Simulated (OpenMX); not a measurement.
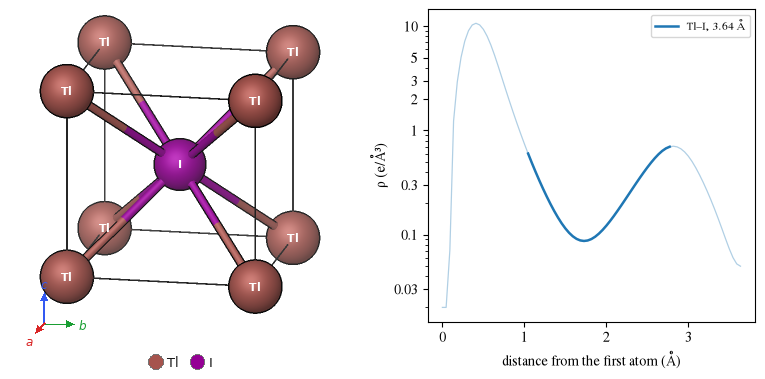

Figure 1: TlI. Valence pseudo-density along straight lines between neighbouring atoms. Thin, pale parts lie inside the atomic spheres. The structure is drawn too.

Space group Pm-3m.

Theory: OpenMX, Kohn-Sham DFT of a periodic cell, PBE, OpenMX 2013 PBE set.

The density is the valence pseudo-density of a pseudopotential calculation; it isn't the true density close to the nuclei.

Question: What can be read from the curves?

Answer: Tl–I (3.64 Å): the density is about 0.09 e/Å³ at the midpoint.

The PBE single point behind this (2 atoms in its input) took 63 s on one thread of Arm Neoverse V2. Command: `openmx TlI.dat -nt 1 > TlI.std`. The host was shared, so the time is rough.
